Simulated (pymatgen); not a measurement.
# Telling a substance by its powder lines

The powder pattern below belongs to one of these crystals of the rock salt type: NaCl (a = 5.64 Å), NaF (a = 4.63 Å), TiC (a = 4.33 Å) or PbSe (a = 6.12 Å). It was simulated for Cu Kα radiation (1.5418 Å). Which one?

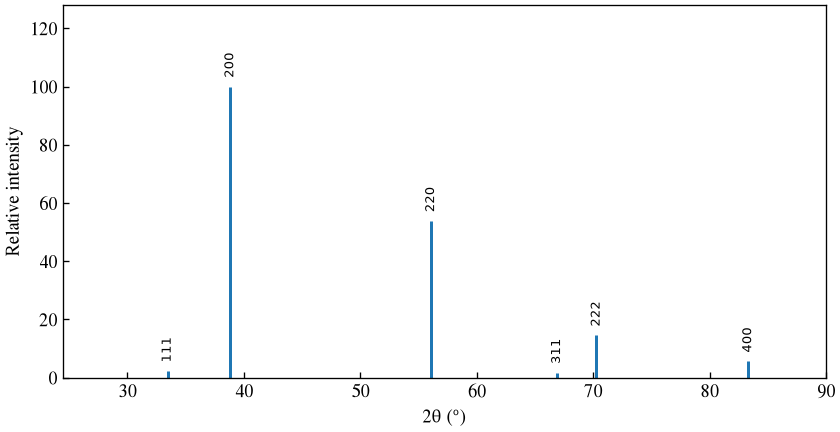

**Answer.** (220) stands at 2θ = 56.06°, so d = 1.5418 / (2 sin 28.030°) = 1.640 Å and a = d√8 = 4.64 Å. That is NaF.

Run time: 2.6 s on 1 thread of Arm Neoverse N1, shared host (pymatgen, X-ray powder pattern, NaF).
